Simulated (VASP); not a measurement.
## PbAu2: pressure against volume scale, fitted and tested on a withheld row

The database entry behind the starting cell is an old determination (1934), so it need not match the best structure at ambient conditions.

System: PbAu2, 2 Pb and 4 Au in the cell, space group Fd-3m. From the study “PbAu2: structure and properties in VASP”.

Method: PBEsol; plane waves and PAW (Pb_d, Au) (VASP 6.6.1). Settings shared by all rows: PAW datasets (Pb_d, Au), PAW release PBE 64, 4×4×4 k-mesh, ENCUT 400 eV, ISMEAR 1, SIGMA 0.2 eV. Spin-orbit coupling is left out, and with elements this heavy it would split and shift bands near the edges, and it can change the kind of a small gap. The k-sampling is coarse for a metal, so the Fermi level, pressures and the shape of the cell carry errors. No search among competing phases was made, and a listed structure need not be the one stable at ambient conditions. All values are for a static lattice at zero temperature.

Computed values, one withheld:

| volume scale | pressure (GPa) |
| --- | --- |
| 0.94 | 8.03 |
| 0.96 | ? |
| 0.98 | 2.31 |
| 1 | 0.01 |
| 1.02 | -1.98 |
| 1.04 | -3.71 |
| 1.06 | -5.21 |

Q: What pressure should the row at volume scale = 0.96 hold? Fit a suitable law to the other rows.

**Law.** The bulk modulus is B = −dP/d ln V, and it changes with volume, so the pressure is fitted as a parabola in u = ln(V/1). In symbols, P = c0 + c1 u + c2 u², with pressure in GPa.

**Fit.** Least squares on 6 rows gives c0 = 0.014188, c1 = -108.683 and c2 = 333.813.

| volume scale | u | computed | fit | computed − fit |
| --- | --- | --- | --- | --- |
| 0.94 | -0.061875 | 8.03 | 8.017 | 0.013 |
| 0.98 | -0.020203 | 2.31 | 2.346 | -0.036 |
| 1 | 0 | 0.01 | 0.014 | -0.004 |
| 1.02 | 0.019803 | -1.98 | -2.007 | 0.027 |
| 1.04 | 0.039221 | -3.71 | -3.735 | 0.025 |
| 1.06 | 0.058269 | -5.21 | -5.185 | -0.025 |

At V = 1, where u = 0, the slope gives B = −dP/d ln V = 109 GPa. The fit crosses zero pressure at u = 1.3e-4, V = 1.

**Prediction.** At volume scale = 0.96, u = -0.040822, so the law predicts 5.007 GPa. The computed value is 4.97 GPa, 0.037 below the prediction (0.7 % of it). The row lies between fitted rows, so this is an interpolation. The miss is 1.5 times the rms residual of the fit, 0.024.

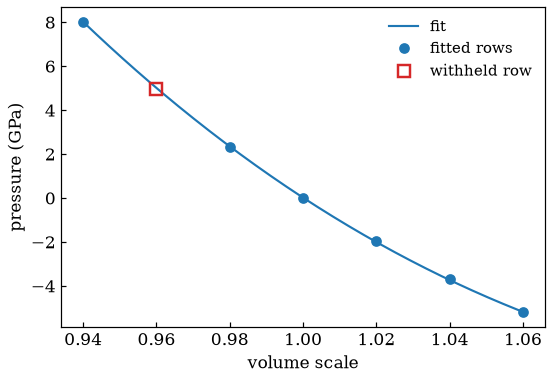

The rows, the fitted law and the withheld row.

Wall times in the study that this comes from, which may hold more runs than are used here (VASP, SCF, PBEsol, PbAu2, 6 atoms, k-mesh 4×4×4, cutoff 400 eV): 7 runs, 11 to 15 s each, on 4 MPI ranks of Intel Xeon Platinum 8259CL at 2.50GHz (Skylake/Cascade Lake), shared host.

[Hosts, paths, dates, database ids (printed as entryN), source tags and the programs' standing remarks are cut or masked in the printed files.]

[A measured line is paired with the nearest computed mode of its activity, which favours agreement.]

[In band tables of VASP the shares of atoms and orbitals are scaled to a sum of 1 inside the atoms' spheres.]
